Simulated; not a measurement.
# Atoms in Hf₃Te₂

Hf₃Te₂, tetragonal, space group I4/mmm (No. 139), a = 3.697 Å and c = 18.787 Å. This is the relaxed structure, by r²SCAN.

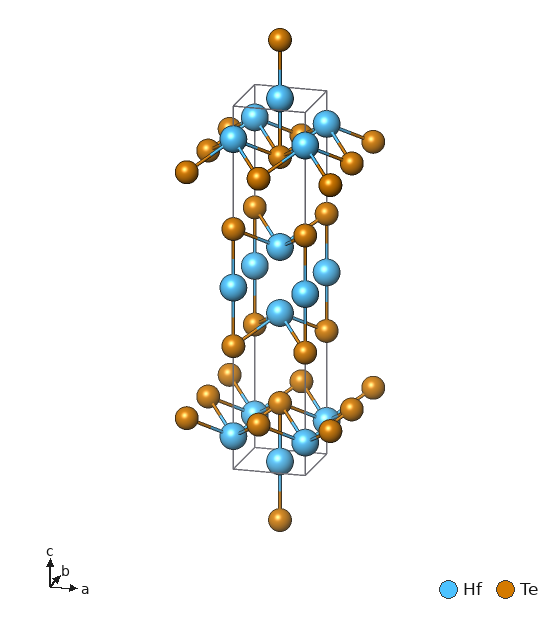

The frame is the conventional cell. Atoms beyond the cell are drawn where they complete the neighbours of those inside.

Of the 6 Hf atoms in the cell, 4 have four Te neighbours, 2.93 Å away. The other 2 have two Te neighbours, 3.03 Å away, in a straight line. Each Te is bound to five Hf. The bonds drawn link the atoms into layers; none run from one layer to the next.

The conventional cell holds 2 formula units in 256.8 Å³, which makes a density of 10.23 g/cm³. The run says nothing on whether this crystal structure is the stable one.

Cost of the run (cell relaxation, r2SCAN, Hf3Te2, 5 atoms, k-mesh 15×15×15, cutoff 500 eV): 6.1 min of wall time on 1 thread of AMD EPYC 9R45 (Zen 5), shared host.
